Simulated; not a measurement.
# Cl on the S site in Y₂S₃: how the atoms around it move

Cl on the S site in Y₂S₃, a crystal with space group Pnma: neutral, in a supercell of 80 atoms whose total spin moment was set to 1 μB. The atoms were relaxed with PBEsol.

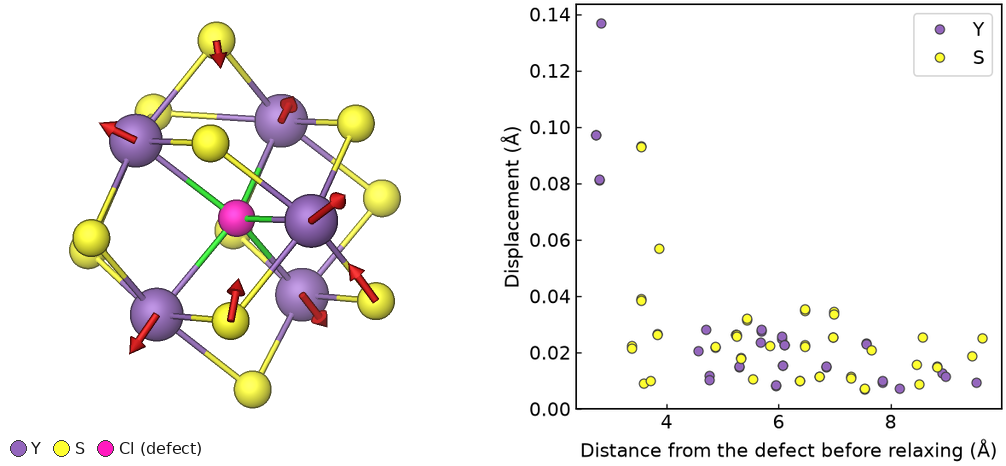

Left: the surroundings of the defect before relaxing, with arrows 11 times as long as the displacements. Right: how far each other atom moves.

The nearest neighbours of the Cl atom are five Y. Their distance from it grows from 2.78 to 2.87 Å on average. The largest displacement of another atom is 0.14 Å; beyond 5.1 Å, half the shortest distance between a defect and its periodic image, no atom moves by more than 0.04 Å.

Measured cost: 2.4 min on 4 threads of Arm Neoverse V1, shared host (relaxation of atoms, PBEsol, spin-polarised, Y32S47Cl, 80 atoms, k-mesh 1×1×1, cutoff 420 eV).
